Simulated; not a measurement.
# Ge_Si (−1) in a 54-atom cell of SiC (F-43m), part 2 of 2

How does the lattice of SiC (F-43m) respond to Ge_Si at charge −1, and which states lie at the filling edge? The model is a cell of 54 host atoms with 1 Si taken out and 1 Ge put in.

Plane-wave PAW DFT, r2SCAN; relaxation and single points of a defect supercell at fixed charge in a uniform background.

So far: The structure; Relaxation, r2SCAN.

## Step 2: Relaxation, r2SCAN (continued)

Level of this step: plane-wave PAW DFT, r2SCAN; relaxation of all atoms of a defect supercell at fixed charge in a uniform background; PAW set soft_1.

Step by step:

```
step  energy less that of the first step (eV)  largest force component (eV/Å)
   1                                   0.0000                          2.2548
   2                                  -1.4960                          1.1953
   3                                  -1.9929                          0.0392
   4                                  -1.9929                          0.0399
   5                                  -1.9930                          0.0694
   6                                  -1.9936                          0.0127
   7                                  -1.9936                          0.0129
```

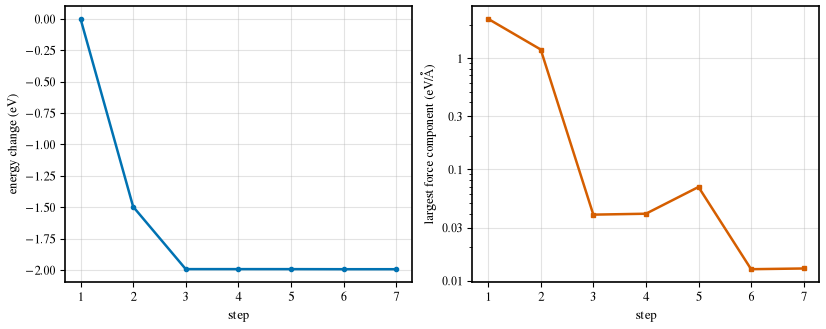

Energy and largest force along the relaxation.

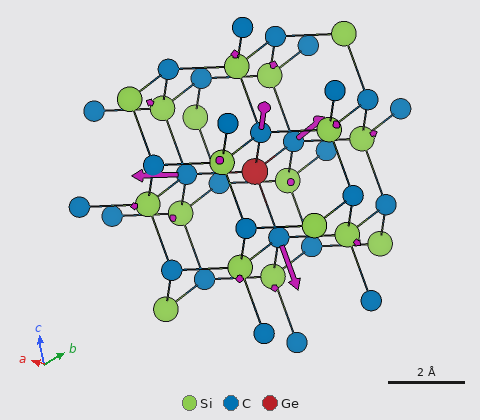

Displacements in the relaxation from the typed sites near the centre, exaggerated, the mean shift taken out; the longest in the cell stands for 0.06 Å.

The atoms that moved most (Å, from the sites as typed, ahead of the random displacement, the mean shift of all atoms taken out):

```csv
atom,dx,dy,dz,length
C34,-0.037,-0.037,0.038,0.064
C18,0.038,-0.036,-0.037,0.064
C30,-0.036,0.038,-0.037,0.064
C36,0.036,0.037,0.036,0.063
Si31,0.008,0.008,0.001,0.012
Si13,0.009,-0.001,-0.007,0.011
Si51,-0.007,-0.001,0.008,0.011
Si25,-0.002,0.008,-0.007,0.011
```

The largest force component ends at 0.0128 eV/Å, within the tolerance of 0.02 eV/Å. The energy fell by 1.99 eV, counted from the randomly displaced start.

Neighbours of Ge35 at the end:

| atom | distance (Å) |
| --- | --- |
| C18 | 1.949 |
| C34 | 1.949 |
| C30 | 1.950 |
| C36 | 1.953 |
| Si17 | 3.087 |
| Si29 | 3.087 |
| Si33 | 3.088 |
| Si5 | 3.091 |
| Si47 | 3.091 |
| Si21 | 3.091 |
| Si51 | 3.092 |
| Si25 | 3.092 |
| Si13 | 3.092 |
| Si23 | 3.094 |
| Si53 | 3.094 |
| Si31 | 3.095 |

## Step 3: Levels and charges at this geometry

This run also reports how far each state near the gap is spread, and the spin density at the nuclei.

qm1_M1.point/input.yaml

```yaml
crystal:
  checkpoint: "../qm1_M1.relax.run"
  host: checkpoint
total_charge: -1
basis:
  ecutwfc: 500
  xc_grid: 2
hamiltonian:
  xc: r2scan
  pseudopotentials: { kind: paw, paw: { folder: soft_1 } }
kpoints:
  mp_grid: { grid: [2, 2, 2], shift: [0.5, 0.5, 0.5] }
magnetization:
  spin_polarized: true
  initial_magnetization: 1
  spin_locking: { lock_magnetization: hard }
scf:
  occupations: { method: fixed }
  max_iter: 80
output:
  forces: true
  eigenvalues: true
  charged_corrections:
    epsilon: 7.06
    static_epsilon: 10.43
    defect_position: [0.333333, 0.666667, 0.666667]
  eigenstates: { localisation: true }
  populations: true
  efg: {}
  band_densities: [{ bands: [v1, v1] }, { bands: [c1, c1] }]
  write_density: true
  write_potential: true
  volumetric_format: npy
  elf: true
checkpoint:
  read: "../qm1_M1.relax.run"
  write: "../qm1_M1.point.run"
  compress: false
  write_wavefunctions: false
  write_every: 100000
```

Started as:

```bash
$ dft run input.yaml --threads 4 --pin off --max-ram 7536MiB --backend cpu --events-out ev --progress --plain --runs-dir out
```

Numbers of over 12 decimals in the logs are rounded to 6 here.

What it wrote:

```text
[...]
crystal.checkpoint: the structure is that of <dir>, a `relax` run, at its step 7: its result, under r2scan at a charge of -1 e; 54 atoms read, 0 with a starting moment; crystal.structure_sha256 for this input is
[...]
Crystal: 54 atoms, lattice volume = 558.142 Å³
Basis set: ecut = 500 eV, 14163 PW (Γ), exchange–correlation on 144×144×144 points (8 copies of the dense FFT grid, shifted against one another)
Bands: 168, of which v1, the nominal top of the filled ones, is band 114 counted from 1 (113 counted from 0)
Symmetry: 1 space group operations
[...]
k-points: 4 of 8 (time reversal used)
[...]
Stability of the state it starts from, as read at its close in the collinear treatment: not read, because the mixer in use, unlike msr1, does not test its closes by its own steps (another_mixer); its run was given moments
Starting moments: Σ|m| = 1 μB on 54 of 54 sites; this step starts from the density that it was given
[...]
SCF iter   1: F=—  HF=-27716.517850 eV  |F-HF|=—  |Δ(HF+E_count)|=         —  Δρ=3.72e-7 (↑3.31e-7 ↓3.72e-7)  dr2=2.87e-9  dr2_τ=8.91e-12  dr2_m=1.29e-11  M=1.000 μB ∫|m|=1.032 μB  β_m=1.20  ethr=4.01e-12  ⟨swp⟩=3.0  Hψ=3166  notcnv=0
[...]
SCF iter   2: F=-27716.517850 eV  HF=-27716.517850 eV  |F-HF|=6.84e-10  |Δ(HF+E_count)|=  6.04e-10  Δρ=2.75e-7 (↑2.67e-7 ↓2.75e-7)  dr2=1.68e-9  dr2_τ=5.14e-12  dr2_m=1.34e-12  M=1.000 μB ∫|m|=1.032 μB  ethr=1.27e-12  ⟨swp⟩=6.0  Hψ=5561  notcnv=0
SCF 1 converged in 2 iterations: F = -27716.517850 eV  dr2 = 1.68e-9
[...]
this state was not tested for a lower state beside it, because the mixer in use, unlike msr1, does not test its closes by its own steps (another_mixer; see scf.mixing.algorithm and scf.lower_state_search)
SCF converged after 2 iterations
Magnetization: 1.0000 μB (114.0000 up, 113.0000 down)
Absolute magnetization: 1.0368 μB (∫|ρ↑−ρ↓|, with the PAW one-centre terms)
[...]
Per-site moments (μB) at R_I (Å): [(0.00478579, 0.777646), (0.00168506, 0.777666), (0.00475552, 0.777566), [... 51 left out ...]
Free energy (F): -27716.517850 eV
[...]
Internal energy: -27716.517850 eV  (E = F + TS)
E sigma→0 (E₀):  -27716.517850 eV
Fermi energy:    11.986660 (↑ 12.230186, ↓ 9.402997) eV
[...]
--- Forces (eV/Å), atoms counted from 1 ---
  atom   1  Si    -0.00334601     0.00809986    -0.00490039
  atom   2  C      0.00484538    -0.00293973     0.00138759
  [... 2 atoms left out ...]
  atom   5  Si     0.00267943    -0.00535383    -0.00157920
  [... 12 atoms left out ...]
  atom  18  C     -0.00051289    -0.00232545    -0.00208838
  [... 2 atoms left out ...]
  atom  21  Si    -0.00613543     0.00173189    -0.00155843
  [... 1 atom left out ...]
  atom  23  Si     0.00511548    -0.00630019    -0.00480896
  [... 6 atoms left out ...]
  atom  30  C     -0.00379628    -0.00070447     0.00006971
  [... 3 atoms left out ...]
  atom  34  C     -0.00362922    -0.00155358     0.00069580
  atom  35  Ge     0.00371870     0.00474164     0.00358612
  atom  36  C     -0.00138034    -0.00459000    -0.00338151
  [... 14 atoms left out ...]
  atom  51  Si     0.00631901    -0.00450236    -0.00599561
  [... 1 atom left out ...]
  atom  53  Si    -0.00748796     0.00815345    -0.00340418
  [... 1 atom left out ...]
  max |Σ_I F_I| component: 2.85e-3 eV/Å
--- PAW observables at the nuclei: V_zz in 10²¹ V/m², potentials from the cell's mean, atoms counted from 1 ---
  [... 8 lines on atoms farther from the defect left out ...]
  atom   5  Si V_zz =    +0.319682   η = 0.2151   by run symmetry: allowed
            electrostatic potential = -1361.694997 V   contact ρ = 12850.714360 e/Å³   contact ρ_s (e/Å³): all electrons +0.029765, valence +0.027686
  [... 24 lines on atoms farther from the defect left out ...]
  atom  18  C  V_zz =    +0.841191   η = 0.0652   by run symmetry: allowed
[...]
atom  21  Si V_zz =    +0.313309   η = 0.2375   by run symmetry: allowed
[...]
atom  23  Si V_zz =    +0.287251   η = 0.6686   by run symmetry: allowed
[...]
atom  30  C  V_zz =    +0.841381   η = 0.0674   by run symmetry: allowed
[...]
atom  34  C  V_zz =    +0.842449   η = 0.0594   by run symmetry: allowed
[...]
atom  35  Ge V_zz =    +0.163284   η = 0.2345   by run symmetry: allowed
[...]
atom  36  C  V_zz =    +0.877586   η = 0.0036   by run symmetry: allowed
[...]
atom  51  Si V_zz =    +0.312248   η = 0.2000   by run symmetry: allowed
[...]
atom  53  Si V_zz =    +0.286821   η = 0.6949   by run symmetry: allowed
[...]
--- Charged-cell corrections in eV (Makov–Payne, q = -1.000 e, ε = 7.060 of the electrons, 10.430 with the ions) ---
[...]
E_corr1          = +0.357746  (monopole, q²α_M/2εL)
  F Makov-Payne    = n/a  (the rows are of the electrons' constant alone; dft place-levels tells what screens the charge)
[...]
--- Band table (eV; the first three rows and the last of 8) ---
[...]
[... further k-points left out ...]
--- Löwdin populations: 54 sites ---
  site symbol       q [e]    m [muB]
     0     Si      2.9695     0.0259
     1      C      4.9824     0.0070
  [... 2 atoms left out ...]
     4     Si      2.9637     0.0244
  [... 12 atoms left out ...]
    17      C      4.9425     0.0080
  [... 2 atoms left out ...]
    20     Si      2.9638     0.0244
  [... 1 atom left out ...]
    22     Si      2.9641     0.0248
  [... 6 atoms left out ...]
    29      C      4.9424     0.0078
  [... 3 atoms left out ...]
    33      C      4.9427     0.0088
    34     Ge     13.1807     0.0185
    35      C      4.9455     0.0132
  [... 14 atoms left out ...]
    50     Si      2.9638     0.0244
  [... 1 atom left out ...]
    52     Si      2.9641     0.0249
  [... 1 atom left out ...]
  spilling = 0.010118 (of n_electrons = 227.000000)
--- Band densities, each state counted as filled ---
  window                                       electrons  max residual (eV)  cut levels
  bands: [v1, v1]                    1.000000 + 1.000000             8.9e-6           0
  bands: [c1, c1]                    1.000000 + 1.000000             1.6e-5           2
```

The job ended after 61 s (4 threads of Arm Neoverse V1, shared host; peak memory 2.8 GiB).

From eigenstates.tsv, first k-point; energies on the run's zero. The participation number counts the atoms that a state is spread over, of 54; bands count from 0.

| spin | band | energy (eV) | occupation | participation | largest share on | share |
| --- | --- | --- | --- | --- | --- | --- |
| down | 107 | 8.649 | 1.00 | 36.8 | C12 | 0.05 |
| down | 108 | 8.753 | 1.00 | 41.4 | C36 | 0.05 |
| down | 109 | 8.863 | 1.00 | 41.0 | C34 | 0.05 |
| down | 110 | 8.863 | 1.00 | 41.0 | C30 | 0.05 |
| down | 111 | 9.403 | 1.00 | 40.1 | C34 | 0.04 |
| down | 112 | 9.403 | 1.00 | 40.1 | C30 | 0.04 |
| down | 113 | 12.366 | 0.00 | 50.1 | Si9 | 0.03 |
| down | 114 | 12.390 | 0.00 | 50.1 | Si11 | 0.03 |
| down | 115 | 12.390 | 0.00 | 50.1 | Si27 | 0.03 |
| down | 116 | 13.101 | 0.00 | 51.8 | Ge35 | 0.03 |
| down | 117 | 13.149 | 0.00 | 51.6 | Si31 | 0.03 |
| up | 108 | 8.735 | 1.00 | 41.4 | C36 | 0.05 |
| up | 109 | 8.855 | 1.00 | 41.1 | C34 | 0.05 |
| up | 110 | 8.855 | 1.00 | 41.1 | C30 | 0.05 |
| up | 111 | 9.394 | 1.00 | 40.1 | C34 | 0.04 |
| up | 112 | 9.394 | 1.00 | 40.1 | C30 | 0.04 |
| up | 113 | 12.230 | 1.00 | 50.1 | Si9 | 0.03 |
| up | 114 | 12.294 | 0.00 | 50.1 | Si11 | 0.03 |
| up | 115 | 12.295 | 0.00 | 50.1 | Si27 | 0.03 |
| up | 116 | 12.989 | 0.00 | 51.8 | Ge35 | 0.03 |
| up | 117 | 13.067 | 0.00 | 51.5 | Si31 | 0.03 |
| up | 118 | 13.068 | 0.00 | 51.6 | Si53 | 0.03 |

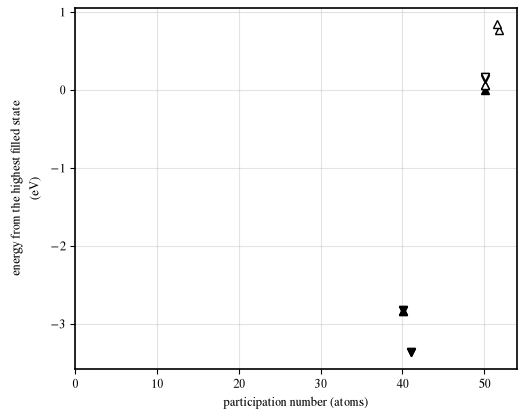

States next to the filling edge at the first k-point: energy against spread. Filled marks are occupied, open marks empty; triangles up and down are the spins.

Löwdin populations of the atoms near the centre, and their excess over far atoms of the same element, which can also hold differences between inequivalent host sites (the log counts sites from 0):

```csv
atom,distance from the centre (Å),electrons,excess
Ge35,0.01,13.181,-
C36,1.95,4.945,-0.039
C34,1.95,4.943,-0.042
C18,1.95,4.942,-0.042
C30,1.95,4.942,-0.042
Si23,3.09,2.964,-0.005
Si21,3.09,2.964,-0.005
Si53,3.09,2.964,-0.005
```

The atoms' spheres hold 0.16 of the 1 μB, none over 0.01 μB.

Isotropic hyperfine couplings from the contact spin densities (Fermi contact term with core polarisation, no dipolar part), the largest:

| atom | isotope | distance from the centre (Å) | contact spin density (e/Å³) | A (MHz) |
| --- | --- | --- | --- | --- |
| C38 | 13C | 5.66 | 0.208 | 34.7 |
| C36 | 13C | 1.95 | 0.199 | 33.2 |
| C10 | 13C | 5.66 | 0.197 | 32.8 |
| C34 | 13C | 1.95 | 0.148 | 24.6 |
| C44 | 13C | 5.66 | 0.140 | 23.4 |
| C18 | 13C | 1.95 | 0.139 | 23.1 |
| C2 | 13C | 5.66 | 0.137 | 22.8 |
| C30 | 13C | 1.95 | 0.136 | 22.7 |
| C16 | 13C | 3.61 | 0.133 | 22.2 |
| C8 | 13C | 3.61 | 0.132 | 21.9 |

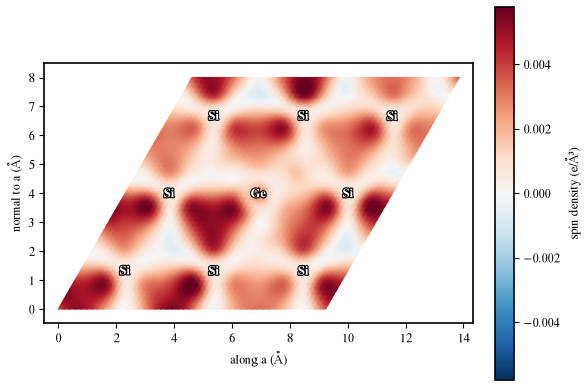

Spin density in the ac plane at fractional y = 0.667, through the centre, with atoms of Si and Ge within 0.45 Å of it.

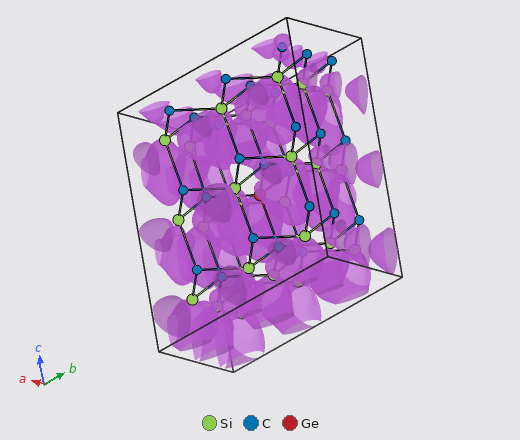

Surface of spin density = 0.0035 e/Å³, which holds about 50 % of the integral of its size.

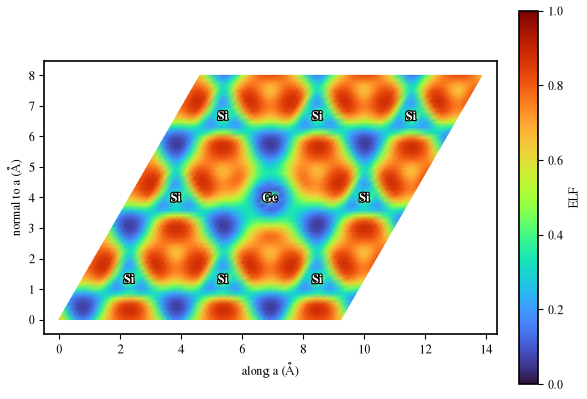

ELF in the ac plane at fractional y = 0.667, through the centre, with atoms of Si and Ge within 0.45 Å of it. It is the smooth field of the valence electrons, not physical close to the nuclei.

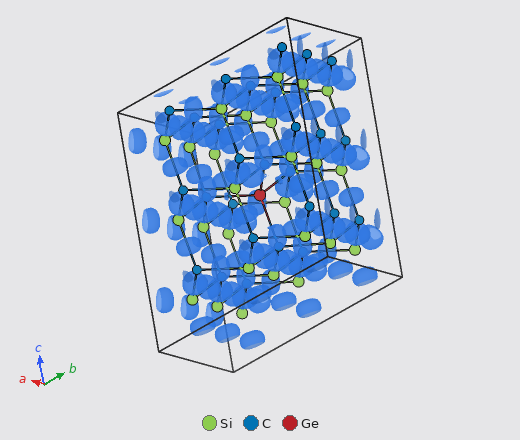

Surface of ELF = 0.85.

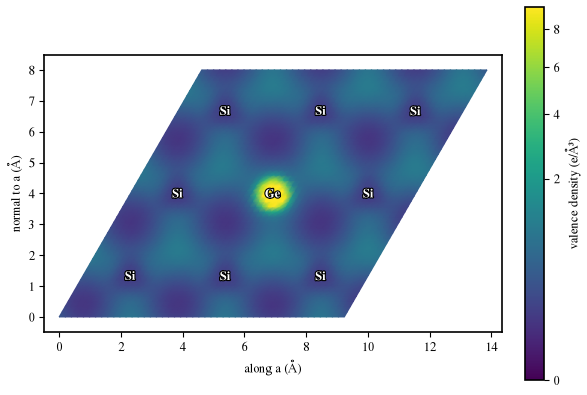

Valence density in the ac plane at fractional y = 0.667, through the centre, with atoms of Si and Ge within 0.45 Å of it. It is the smooth field of the valence electrons, not physical close to the nuclei. The colour scale is stretched toward low values.

From the caveats of place-levels on the r2SCAN run of this state at a 2×2×2 shifted mesh, each cut to its opening words:

- charge −1 (1 μB): it parts from the run at its places by a charge that spreads by about 3.4 Å along one vector (1.3 Å or more is wide), by its potential at epsilon 7.06, taken [...]
- charge −1 (1 μB): a band-filling correction moves a carrier to the host's band edge, which changes its energy by -0.735 eV
- charge −1 (1 μB): flagged: stability check not made

## Step 4: What came out

```
charge                                                                 : −1
total moment                                                           : 1.00 μB, locked in the input
energy gained in the first finished relaxation of this state as set up : 1.99 eV, from the randomly displaced start
largest displacement from the ideal sites                              : 0.06 Å
neighbours of Ge35                                                     : C 1.95, C 1.95, C 1.95, C 1.95, Si 3.09, Si 3.09, Si 3.09, Si 3.09, Si 3.09, Si 3.09, Si 3.09, Si 3.09, Si 3.09, Si 3.09 Å
move of Ge35 off its site                                              : 0.00 Å
states at the filling edge                                             : highest filled above lowest empty
```

At charge −1 the cell relaxes by 1.99 eV from its start (a figure that depends in part on that start) in its first finished relaxation; after the last one (r2SCAN) atoms stand up to 0.06 Å from the ideal sites. place-levels (r2SCAN) holds charge −1 at 1 μB, and puts (0/−1) at 1.76 eV (with band filling) above the valence top, with a gap of 1.71 eV. The energy fell by 1.994 eV from the randomly displaced start; against the sites as typed, C34 ends farthest off, by 0.06 Å, once the mean shift is taken out. Against a neutral run at the same places, place-levels reads the difference in charge as wide (3.36 Å where it is widest against the cell, wide from 1.31 Å); the carrier so read can be that of either run. Under r2SCAN at a 2×2×2 shifted mesh, the highest filled level lies above the lowest empty one, over k-points or spin channels, which fixed occupations don't describe. Under r2SCAN at a 2×2×2 shifted mesh, the place-levels run that reads this state adds a band-filling term of -0.73 eV, which it does where it finds carriers beyond a band edge of the host. Under r2SCAN the spin or a carrier reads as spread out; as far as it is, those hyperfine couplings shrink as the cell grows and aren't those of a centre alone. Limits: r2SCAN makes the gap too small and tends to spread out bound carriers.

[Logs are printed without paths, hosts, clocks, repeated set-up lines and the standing remarks that a program may print on its own settings, such as how far it seeks lower states.]

[Hosts, paths, dates, database ids (printed as entryN), source tags and the programs' standing remarks are cut or masked in the printed files.]

[A defect's name tells the site on which it was built; relaxed atoms can leave that site.]

[For some hosts the program warned that the k-mesh of the response run may be too coarse for force constants and the static dielectric constant; such warnings are not shown here.]
